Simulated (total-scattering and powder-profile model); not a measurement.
# What X-rays and neutrons weigh differently in Li₂CoCl₄

Li₂CoCl₄, orthorhombic, space group Cmmm (No. 65); a = 7.238 Å, b = 9.831 Å and c = 3.589 Å (computed by DFT). Both functions were computed from this structure, cut at Q = 22 Å⁻¹.

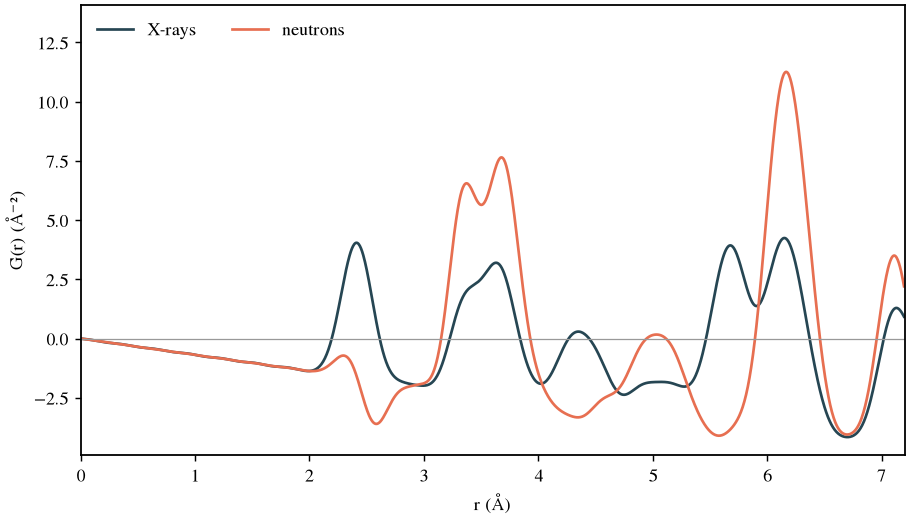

Every pair of atoms contributes at the same distance to both curves, but not with the same weight, since it counts by the product of what both atoms scatter. Co–Co pairs, nearest at 3.59 Å, have a weight of 3.50 with X-rays and 0.22 with neutrons (1 would be a pair of average scatterers). X-rays weigh atoms by their electrons (Co 27, Cl 17 and Li 3), neutrons by nuclear scattering lengths (Co 2.5 fm, Cl 9.6 fm and Li −1.9 fm).
